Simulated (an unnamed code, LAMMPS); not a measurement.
## A ladder of settings on glassy 61Al2O3-39P2O5 (mol %) (104 atoms)

Aim: see how far forces, energy, pressure and gap of glassy 61Al2O3-39P2O5 (mol %) (104 atoms) move when the settings change, and what each change costs. A setting counts as converged where the r.m.s. difference of forces stays under 1 % of the r.m.s. force.

Program: the unnamed code. Level of theory: Kohn-Sham DFT, PBE, PAW (set soft_2), plane waves. Results are calculated unless marked as measured.

## 1. Starting point

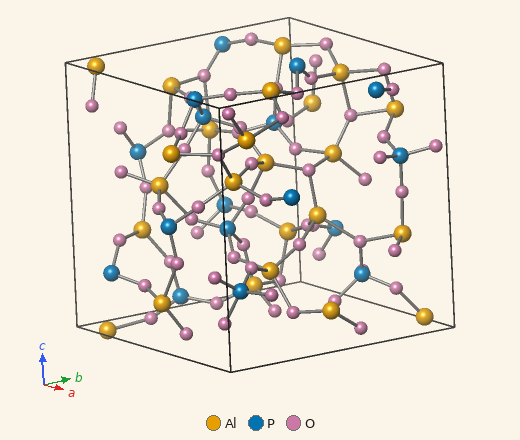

The cell as given, from a free direction (aluminium orange, phosphorus blue, oxygen pink). Some periodic images of atoms are drawn too.

The cell holds 104 atoms: 22 Al, 14 P and 68 O. Cell: a = 10.789 Å, b = 10.789 Å, c = 10.789 Å, α = 90.0°, β = 90.0°, γ = 90.0°. 104 atoms (22 Al, 14 P, 68 O) placed at random at 2.66 g/cm³, melted at 4000 K for 10 ps at fixed volume with the Morse and Coulomb pair potential with partial charges (Pedone, Malavasi, Menziani, Cormack and Segre, J. Phys. Chem. B 110, 11780 (2006)). Quenched from 4000 K to 300 K at 50 K/ps and fixed volume, held 10 ps at zero pressure.

What the set-up can't give: The quench rate of 50 K/ps far exceeds what a furnace or splat quench reaches, so expect more defects and frozen-in strain than in a real sample. The network of bonds at the start is that of the classical potential that made the cell, and needn't be the one that DFT or experiment would give. The Brillouin zone is sampled at Γ only, in a cell whose shortest periodic width is 11 Å.

## 2. Making the structure

A classical potential makes the cell.

This step: classical MD, Morse and Coulomb pair potential with partial charges (Pedone, Malavasi, Menziani, Cormack and Segre, J. Phys. Chem. B 110, 11780 (2006)) (LAMMPS 22 Jul 2025 - Update 4).

Input file in.lmp:

```
# melt-quench of Al22P14O68
units metal
atom_style charge
boundary p p p
region box block 0 10.9653 0 10.9653 0 10.9653
create_box 3 box
mass 1 26.9815   # Al
mass 2 30.9738   # P
mass 3 15.9990   # O
create_atoms 1 random 22 624617 NULL overlap 1.5 maxtry 2000
create_atoms 2 random 14 624624 NULL overlap 1.5 maxtry 2000
create_atoms 3 random 68 624631 NULL overlap 1.5 maxtry 2000
pair_style hybrid/overlay pedone 5.5 coul/long 8.0
pair_coeff * * coul/long
pair_coeff 1 3 pedone 0.361581 1.900442 2.164818 0.9   # Al-O
pair_coeff 2 3 pedone 0.831326 2.585833 1.800790 1   # P-O
pair_coeff 3 3 pedone 0.042395 1.379316 3.618701 22   # O-O
set type 1 charge 1.8
set type 2 charge 3
set type 3 charge -1.2
kspace_style pppm 1.0e-4
neigh_modify delay 0 every 1 check yes
thermo_style custom step time temp pe press density
thermo_modify norm yes
timestep 0.002
thermo 100
min_style cg
minimize 1e-4 1e-4 200 2000
reset_timestep 0
velocity all create 4000 624618 mom yes dist gaussian
fix lim all nve/limit 0.05
fix lan all langevin 4000 4000 0.2 624619 zero yes
thermo 500
run 1000 post no
# [... 7 lines left out ...]
fix md all nvt temp 4000 300 0.2
run 37000 post no
unfix md
thermo 1666
fix md all npt temp 300 300 0.2 iso 0 0 2
run 5000 post no
unfix md
write_dump all custom glass.dump id type xs ys zs modify sort id
```

Run with:

```bash
$ lmp -in in.lmp -log none -nocite
```

Numbers of over 12 decimals in the logs are rounded to 6 here.

Output:

```text
LAMMPS (22 Jul 2025 - Update 4)
Created orthogonal box = (0 0 0) to (10.9653 10.9653 10.9653)
Created 22 atoms
Created 14 atoms
Created 68 atoms
PPPM initialization ...
  G vector (1/distance) = 0.38173902
  grid = 12 12 12
  estimated relative force accuracy = 7.0637898e-05
   Step          Time           Temp          PotEng         Press         Density
         0   0              0              1.5755064      929134.56      2.6639763
        85   0.17           0             -17.715493     -17368.968      2.6639763
Minimization stats:
  Stopping criterion = energy tolerance
  Energy initial, next-to-last, final =
      1.57550636512269  -17.7141043559136  -17.7154929723766
  Force two-norm initial, final = 407.64197 3.9469864
  Iterations, force evaluations = 85 113
   Step          Time           Temp          PotEng         Press         Density
         0   0              4000          -17.715493      25774.932      2.6639763
       500   1              2056.1734     -17.615782     -11963.027      2.6639763
      1000   2              1926.5319     -17.647098      3956.6994      2.6639763
   Step          Time           Temp          PotEng         Press         Density
      1000   2              1926.5319     -17.647098      3956.6994      2.6639763
      1666   3.332          4462.8612     -17.268716      15906.057      2.6639763
      2499   4.998          3753.7554     -17.359578      27910.583      2.6639763
      3332   6.664          3968.8459     -17.211824      15850.986      2.6639763
      4165   8.33           4198.3305     -17.401052      38790.761      2.6639763
      4998   9.996          4390.8285     -17.351738      37875.395      2.6639763
      5831   11.662         4308.4929     -17.226534      13699.166      2.6639763
[... 1 line left out ...]
   Step          Time           Temp          PotEng         Press         Density
[... 12 lines left out ...]
   Step          Time           Temp          PotEng         Press         Density
[... 1 line left out ...]
     43316   86.632         307.41629     -17.999889     -22113.339      2.7312566
     44982   89.964         299.36728     -17.997268      1084.4678      2.7876379
     46648   93.296         293.47644     -17.991553     -2573.6954      2.8038909
     48000   96             324.63042     -17.997308      1702.425       2.7970523
```

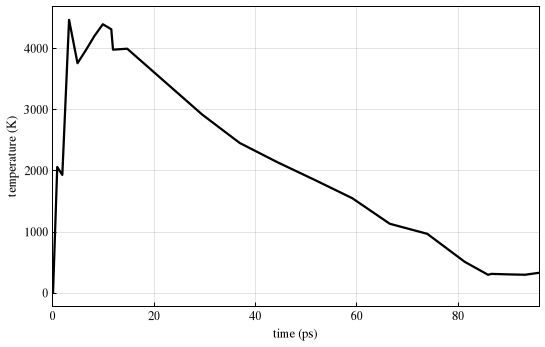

Temperature, plotted against time.

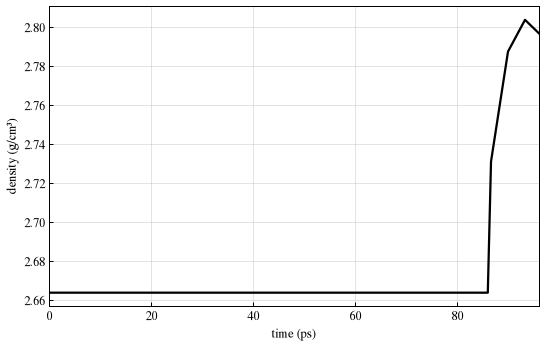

Density against time.

## 3. Plane-wave single point

This run is the reference for what follows, at a cutoff of 420 eV.

Input file input.yaml:

```yaml
crystal:
  lattice:
    - [10.78857, 0.0, 0.0]
    - [0.0, 10.78857, 0.0]
    - [0.0, 0.0, 10.78857]
  atoms:
    - { symbol: Al, position: [0.52386, 0.86563, 0.90522] }
    - { symbol: Al, position: [0.39853, 0.52389, 0.13675] }
    - { symbol: Al, position: [0.92822, 0.16323, 0.83814] }
    - { symbol: Al, position: [0.63259, 0.66209, 0.41824] }
    - { symbol: Al, position: [0.66793, 0.00281, 0.76927] }
    - { symbol: Al, position: [0.774, 0.38483, 0.96093] }
    - { symbol: Al, position: [0.51207, 0.03757, 0.17062] }
    - { symbol: Al, position: [0.55597, 0.7942, 0.61629] }
    - { symbol: Al, position: [0.04893, 0.43276, 0.8461] }
    - { symbol: Al, position: [0.31855, 0.17914, 0.55855] }
    - { symbol: Al, position: [0.35089, 0.71685, 0.29904] }
    - { symbol: Al, position: [0.69934, 0.3969, 0.26419] }
    - { symbol: Al, position: [0.54728, 0.49879, 0.63096] }
    - { symbol: Al, position: [0.28966, 0.77097, 0.98211] }
    - { symbol: Al, position: [0.83081, 0.98304, 0.01375] }
    - { symbol: Al, position: [0.72027, 0.23745, 0.63193] }
    - { symbol: Al, position: [0.03399, 0.60474, 0.64851] }
    - { symbol: Al, position: [0.93932, 0.49791, 0.13847] }
    - { symbol: Al, position: [0.12227, 0.22608, 0.3497] }
    - { symbol: Al, position: [0.11789, 0.056, 0.9971] }
    - { symbol: Al, position: [0.87584, 0.87152, 0.35531] }
    - { symbol: Al, position: [0.14384, 0.98913, 0.70272] }
    - { symbol: P, position: [0.89114, 0.86681, 0.65402] }
    - { symbol: P, position: [0.34158, 0.37047, 0.79095] }
    - { symbol: P, position: [0.05555, 0.64088, 0.36155] }
    - { symbol: P, position: [0.00071, 0.3037, 0.61054] }
    - { symbol: P, position: [0.24507, 0.99857, 0.24542] }
    - { symbol: P, position: [0.69436, 0.80643, 0.18234] }
    - { symbol: P, position: [0.18343, 0.34112, 0.08877] }
    - { symbol: P, position: [0.432, 0.39562, 0.37804] }
    - { symbol: P, position: [0.28345, 0.72265, 0.69869] }
    - { symbol: P, position: [0.57359, 0.04093, 0.47069] }
    - { symbol: P, position: [0.53966, 0.20288, 0.91928] }
    - { symbol: P, position: [0.62337, 0.60759, 0.99163] }
    - { symbol: P, position: [0.84974, 0.1608, 0.25339] }
    - { symbol: P, position: [0.99692, 0.70147, 0.94914] }
    - { symbol: O, position: [0.34528, 0.29618, 0.41709] }
    - { symbol: O, position: [0.39502, 0.89321, 0.98635] }
    - { symbol: O, position: [0.6853, 0.95103, 0.93082] }
    - { symbol: O, position: [0.34347, 0.67369, 0.11929] }
    - { symbol: O, position: [0.02055, 0.43027, 0.67207] }
    - { symbol: O, position: [0.53959, 0.51662, 0.06499] }
    - { symbol: O, position: [0.19792, 0.6192, 0.66431] }
    - { symbol: O, position: [0.37747, 0.49943, 0.29115] }
    - { symbol: O, position: [0.2877, 0.87086, 0.28585] }
    - { symbol: O, position: [0.93026, 0.81918, 0.91964] }
    - { symbol: O, position: [0.18898, 0.07865, 0.34696] }
    - { symbol: O, position: [0.9065, 0.34086, 0.89011] }
    - { symbol: O, position: [0.07464, 0.42384, 0.05274] }
    - { symbol: O, position: [0.80689, 0.87881, 0.1357] }
    - { symbol: O, position: [0.55868, 0.12242, 0.80742] }
    - { symbol: O, position: [0.58978, 0.06047, 0.33082] }
    - { symbol: O, position: [0.92949, 0.63226, 0.04754] }
    - { symbol: O, position: [0.42543, 0.28877, 0.8818] }
    - { symbol: O, position: [0.79177, 0.1228, 0.12672] }
    - { symbol: O, position: [0.49436, 0.70945, 0.34938] }
    - { symbol: O, position: [0.01487, 0.54133, 0.26668] }
    - { symbol: O, position: [0.19554, 0.6621, 0.35695] }
    - { symbol: O, position: [0.57972, 0.8859, 0.16221] }
    - { symbol: O, position: [0.97947, 0.96644, 0.68908] }
    - { symbol: O, position: [0.76345, 0.88266, 0.70034] }
    - { symbol: O, position: [0.12649, 0.74292, 0.98374] }
    - { symbol: O, position: [0.59292, 0.90631, 0.50582] }
    - { symbol: O, position: [0.31737, 0.71519, 0.83461] }
    - { symbol: O, position: [0.01026, 0.60384, 0.48889] }
    - { symbol: O, position: [0.85993, 0.04176, 0.32624] }
    - { symbol: O, position: [0.20715, 0.08668, 0.60708] }
    - { symbol: O, position: [0.44572, 0.08614, 0.50995] }
    - { symbol: O, position: [0.73028, 0.77976, 0.31609] }
    - { symbol: O, position: [0.98772, 0.75876, 0.32972] }
    - { symbol: O, position: [0.16708, 0.99686, 0.86534] }
    - { symbol: O, position: [0.4765, 0.46287, 0.48992] }
    - { symbol: O, position: [0.02351, 0.2151, 0.72028] }
    - { symbol: O, position: [0.7187, 0.53797, 0.91587] }
    - { symbol: O, position: [0.15407, 0.983, 0.13361] }
    - { symbol: O, position: [0.30142, 0.42049, 0.06912] }
    - { symbol: O, position: [0.52073, 0.13274, 0.04045] }
    - { symbol: O, position: [0.78286, 0.13343, 0.76287] }
    [... 20 atom lines left out ...]
    - { symbol: O, position: [0.56337, 0.7072, 0.91782] }
    - { symbol: O, position: [0.16936, 0.21569, 0.02454] }
    - { symbol: O, position: [0.64871, 0.28927, 0.94242] }
    - { symbol: O, position: [0.02571, 0.59438, 0.85365] }
    - { symbol: O, position: [0.87915, 0.87467, 0.5138] }
    - { symbol: O, position: [0.53678, 0.34784, 0.29625] }
kpoints:
  mp_grid: { grid: [1, 1, 1] }
hamiltonian:
  xc: pbe
scf:
  occupations: { method: fixed }
output:
  forces: true
  stress: true
  populations: true
  dos:
    method: { smearing: { sigma: 0.1 } }
    de: 0.1
    projected: { site_lists: { Al: [Al], O: [O], P: [P] } }
  eigenvalues: true
  write_density: true
  write_potential: true
  volumetric_format: npy
```

Run with:

```bash
$ dft run input.yaml --threads 4 --pin off --max-ram 8192MiB --backend cpu --events-out ev --progress --plain --runs-dir out
```

Output:

```text
Engine: dft, aarch64-unknown-linux-gnu
Pseudopotentials: kind: paw
Pseudopotential: Al, paw, valence charge 3, recommended cutoff 420 eV (normal), Al.paw
Pseudopotential: P, paw, valence charge 5, recommended cutoff 420 eV (normal), P.paw
Pseudopotential: O, paw, valence charge 6, recommended cutoff 420 eV (normal), O.paw
Functional definition: PBE
  parameter kappa = 0.804
  parameter beta = 0.066725
  exchange = pbe_x(kappa = kappa, mu = beta*pi^2/3)
  correlation = pbe_c(beta = beta)
Crystal: 104 atoms, lattice volume = 1255.717 Å³
Basis set: ecut = 420 eV, 24573 PW (Γ), exchange–correlation on 150×150×150 points (8 copies of the dense FFT grid, shifted against one another)
Bands: 376, of which v1, the nominal top of the filled ones, is band 272 counted from 1 (271 counted from 0)
Symmetry: 1 space group operations
Space group: P1 (ITA 1), of the structure as read, at distance tolerance 1.1e-4 Å
k-points: 1
Non-local potential: Al, projectors of the file, l = 0: 2, l = 1: 2, l = 2: 1
Non-local potential: P, projectors of the file, l = 0: 2, l = 1: 2, l = 2: 2
Non-local potential: O, projectors of the file, l = 0: 2, l = 1: 2, l = 2: 1
PAW form: soft (Blöchl's): semilocal exchange-correlation on the pseudo side does not see the compensation charge
PAW one-centre angular grid: Al, 110 points (default); XC on 64 Gauss nodes
PAW one-centre angular grid: P, 110 points (default); XC on 64 Gauss nodes
PAW one-centre angular grid: O, 110 points (default); XC on 64 Gauss nodes
Initial density: superposition of atomic densities (neutral atoms: chi_scale 0, normalization atom), corrected by the library's trained network
Initial wavefunctions: pseudopotential atomic-orbital guess
Functional: x = pbe(κ = 0.804, μ = 0.219515), c = pbe(β = 0.066725)
SCF iter   1: F=—  HF=-61078.093223 eV  |F-HF|=—  |Δ(HF+E_count)|=         —  Δρ=2.67e-3  dr2=1.40e-1  ethr=1.77e-3  ⟨swp⟩=6.0  Hψ=1504  notcnv=0  defer=102
preconditioner: auto → Resta (q_TF=auto, 2.373 Å⁻¹)  ε∞=3.2  [insulator: Δε(μ)=3.514 eV  Ē_g=16.480 eV  n_scr=256 (ndim 8)  ℏωp=24.4 eV  f_vac=0.104  ε∞_Penn≈3.2]
SCF iter   2: F=—  HF=-61078.080796 eV  |F-HF|=—  |Δ(HF+E_count)|=   1.24e-2  Δρ=1.43e-3  dr2=3.37e-2  ethr=2.57e-5  ⟨swp⟩=3.0  Hψ=703  notcnv=0  defer=102
SCF iter   3: F=—  HF=-61078.082287 eV  |F-HF|=—  |Δ(HF+E_count)|=   1.49e-3  Δρ=6.39e-4  dr2=7.53e-3  ethr=6.20e-6  ⟨swp⟩=3.0  Hψ=474  notcnv=0  defer=102
SCF iter   4: F=—  HF=-61078.081408 eV  |F-HF|=—  |Δ(HF+E_count)|=   8.80e-4  Δρ=2.12e-4  dr2=5.98e-4  ethr=1.38e-6  ⟨swp⟩=3.0  Hψ=493  notcnv=0  defer=102
SCF iter   5: F=—  HF=-61078.081455 eV  |F-HF|=—  |Δ(HF+E_count)|=   4.72e-5  Δρ=1.17e-4  dr2=1.41e-4  ethr=1.10e-7  ⟨swp⟩=3.0  Hψ=594  notcnv=0  defer=102
SCF iter   6: F=—  HF=-61078.081470 eV  |F-HF|=—  |Δ(HF+E_count)|=   1.48e-5  Δρ=3.27e-5  dr2=1.23e-5  ethr=2.59e-8  ⟨swp⟩=2.0  Hψ=527  notcnv=0  defer=102
SCF iter   7: F=—  HF=-61078.079466 eV  |F-HF|=—  |Δ(HF+E_count)|=   2.00e-3  Δρ=1.31e-5  dr2=2.05e-6  ethr=2.26e-9  ⟨swp⟩=3.0  Hψ=715  notcnv=0  defer=102
SCF iter   8: F=—  HF=-61078.079467 eV  |F-HF|=—  |Δ(HF+E_count)|=   1.29e-6  Δρ=6.82e-6  dr2=4.67e-7  ethr=3.76e-10  ⟨swp⟩=2.0  Hψ=542  notcnv=0  defer=102
SCF iter   9: F=-61078.079467 eV  HF=-61078.079467 eV  |F-HF|=1.51e-8  |Δ(HF+E_count)|=   5.34e-8  Δρ=2.04e-6  dr2=4.82e-8  ethr=1.84e-11  ⟨swp⟩=26.0  Hψ=4492  notcnv=0
SCF 1 converged in 9 iterations: F = -61078.079467 eV  dr2 = 4.82e-8
  greatest PAW one-centre occupation: 0.870 electrons in one spin orbital (limit 2), on the O atom at site 60 (counted from 0), in its partial waves of l = 0
SCF converged after 9 iterations
Free energy (F): -61078.079467 eV
Harris-Foulkes:  -61078.079467 eV  (|F-HF|=1.51e-8)
Internal energy: -61078.079467 eV  (E = F + TS)
E sigma→0 (E₀):  -61078.079467 eV
Fermi energy:    4.462771 eV
--- Per-component energies (eV) ---
  E_band       = -2007.415339
  E_kinetic    = 13820.502112
  E_local      = -34436.702314  (includes V_loc(G=0)·N_el)
  E_nonlocal   = 3914.467699
  E_hartree    = 12681.133749
  E_xc         = -6820.293272
  E_vxc        = -7978.587961  (∫ρ·V_xc dr)
  E_paw        = -29065.577502  (= ΣΔE_a)
  E_vpaw       = -2689.527868  (= ΣTr[D̂ρ^β])
  E_aug_tail   = 0.173481  (compensation charges beyond the density's cutoff)
  E_ewald      = -21171.783420
  E_smearing   = -0.000000  (= −TS)
  E_closure    = -0.000000  (closes the sum)
  Σ components = -61078.079467   (vs F -61078.079467, Δ=0.00e0)
--- Forces (eV/Å), atoms counted from 1 ---
  atom   1  Al     1.46920325     0.39458722    -0.44989814
  atom   2  Al    -1.01736319     0.55985735    -0.46635920
  atom   3  Al    -2.43188452     1.97430509    -2.63118073
  atom   4  Al    -0.61744449    -1.96317905    -2.04360762
  atom   5  Al     1.41034738     0.09268066     0.55236561
  atom   6  Al    -1.57219119     0.64003362     0.34816509
  atom   7  Al     1.00098577    -0.36396769     1.53619300
  atom   8  Al    -2.15647497     0.26096058     1.20953513
  atom   9  Al    -0.19121364    -0.81207986     1.59656547
  atom  10  Al     2.01119462     0.25762808    -0.79990454
  atom  11  Al    -3.56551533     0.09031322    -1.48563327
  atom  12  Al    -1.07264623     0.29032312     0.49770034
  atom  13  Al     0.28013597    -2.81226724     0.76140593
  atom  14  Al    -0.60763107    -0.23827232     1.47872990
[...]
atom 103  O     -0.61252713     0.03444913    -1.82356837
  atom 104  O      1.64334165    -1.15143653    -1.03763278
  max |Σ_I F_I| component: 2.21e-4 eV/Å
--- Stress (GPa, compression-positive) ---
        6.483169       0.585683      -1.031145
        0.585690       4.769016       0.316464
       -1.031153       0.316468       6.720989
  P = ⅓ Tr σ = 5.9911 GPa (59.911 kbar)
--- Band table (eV) ---
  k-point 0: bands = ["-19.0490", "-18.3718", "-18.0570", "-18.0077", [... 360 levels ...], "14.6232", "14.6347", "14.7061", "14.7413", "14.7826", "14.8494", "14.8536", "14.8867", "14.9454", "14.9514", "15.0097", "15.0381"]
--- Löwdin populations: 104 sites ---
  site symbol       q [e]
     0     Al      1.6465
     1     Al      1.6025
     2     Al      1.6131
[...]
103      O      6.7981
  spilling = 0.013416 (of n_electrons = 544.000000)
```

Elapsed: 26 s, on 4 threads of Arm Neoverse V1, shared host; peak memory 1.6 GiB.

Numbers from this run:

```yaml
free_energy: -61078.0795 eV
free_energy_per_atom: -587.2892 eV/atom
scf_cycles: 9
pressure: 5.991 GPa
r_m_s_force_component: 1.278 eV/Å
longest_force: 4.414 eV/Å
fermi_energy: 4.463 eV
spacing_of_highest_filled_and_lowest_empty_level: 3.398 eV
spilling_of_the_projection: 0.01342
```

The r.m.s. force component of 1.3 eV/Å and the pressure of 6.0 GPa set the scale for the differences below.

## 4. Cutoff 500 eV

The basis is enlarged, to see how much basis error the reference still holds. It goes from 420 to 500 eV.

input.yaml, the sections that differ from step 3:

```yaml
output:
  forces: true
  stress: true
  populations: intrinsic
  dos:
    method: { smearing: { sigma: 0.08 } }
    de: 0.1
    projected: { site_lists: { Al: [Al], O: [O], P: [P] } }
  eigenvalues: true
basis:
  ecutwfc: "500 eV"
# crystal, kpoints, hamiltonian, scf: as in step 3
```

Output:

```text
[...]
Crystal: 104 atoms, lattice volume = 1255.717 Å³
Basis set: ecut = 500 eV, 31799 PW (Γ), exchange–correlation on 160×160×160 points (8 copies of the dense FFT grid, shifted against one another)
Bands: 376, of which v1, the nominal top of the filled ones, is band 272 counted from 1 (271 counted from 0)
Symmetry: 1 space group operations
[...]
k-points: 1
[...]
SCF iter   1: F=—  HF=-61078.444211 eV  |F-HF|=—  |Δ(HF+E_count)|=         —  Δρ=2.84e-3  dr2=1.41e-1  ethr=1.77e-3  ⟨swp⟩=6.0  Hψ=1511  notcnv=0  defer=102
[...]
SCF iter   8: F=—  HF=-61078.429768 eV  |F-HF|=—  |Δ(HF+E_count)|=   1.07e-6  Δρ=6.51e-6  dr2=4.42e-7  ethr=3.87e-10  ⟨swp⟩=3.0  Hψ=571  notcnv=0  defer=102
SCF iter   9: F=-61078.429768 eV  HF=-61078.429768 eV  |F-HF|=1.79e-8  |Δ(HF+E_count)|=   8.33e-8  Δρ=1.94e-6  dr2=4.42e-8  ethr=1.84e-11  ⟨swp⟩=20.0  Hψ=3109  notcnv=0
SCF 1 converged in 9 iterations: F = -61078.429768 eV  dr2 = 4.42e-8
[...]
SCF converged after 9 iterations
Free energy (F): -61078.429768 eV
[...]
Internal energy: -61078.429768 eV  (E = F + TS)
E sigma→0 (E₀):  -61078.429768 eV
Fermi energy:    4.462968 eV
[...]
Σ components = -61078.429768   (vs F -61078.429768, Δ=0.00e0)
--- Forces (eV/Å), atoms counted from 1 ---
  atom   1  Al     1.47026663     0.39514613    -0.45015995
  atom   2  Al    -1.01715103     0.55983007    -0.46626581
  atom   3  Al    -2.43190962     1.97513695    -2.63115899
  atom   4  Al    -0.61677478    -1.96223635    -2.04245163
[...]
atom 104  O      1.64608424    -1.15281003    -1.03869170
  max |Σ_I F_I| component: 1.08e-4 eV/Å
--- Stress (GPa, compression-positive) ---
        6.507103       0.585039      -1.032117
        0.585046       4.792634       0.316718
       -1.032126       0.316722       6.743003
  P = ⅓ Tr σ = 6.0142 GPa (60.142 kbar)
--- Band table (eV) ---
[...]
--- intrinsic populations: 104 sites ---
  site symbol       q [e]
     0     Al      1.6563
     1     Al      1.6145
     2     Al      1.6225
[...]
103      O      6.9045
  spilling = 0.000000 (of n_electrons = 544.000000)
```

Wall time 25 s (4 threads); peak memory 1.9 GiB.

Forces differ from the reference by 1.1 meV/Å r.m.s., 0.085 % of their size, well within a tolerance of 1 %; the energy by -3.4 meV/atom and the pressure by +0.023 GPa.

(Part 1 of 3 ends here.)

[Logs are printed without paths, hosts, clocks, repeated set-up lines and the standing remarks that a program may print on its own settings, such as how far it seeks lower states.]

[Hosts, paths, dates, database ids (printed as entryN), source tags and the programs' standing remarks are cut or masked in the printed files.]
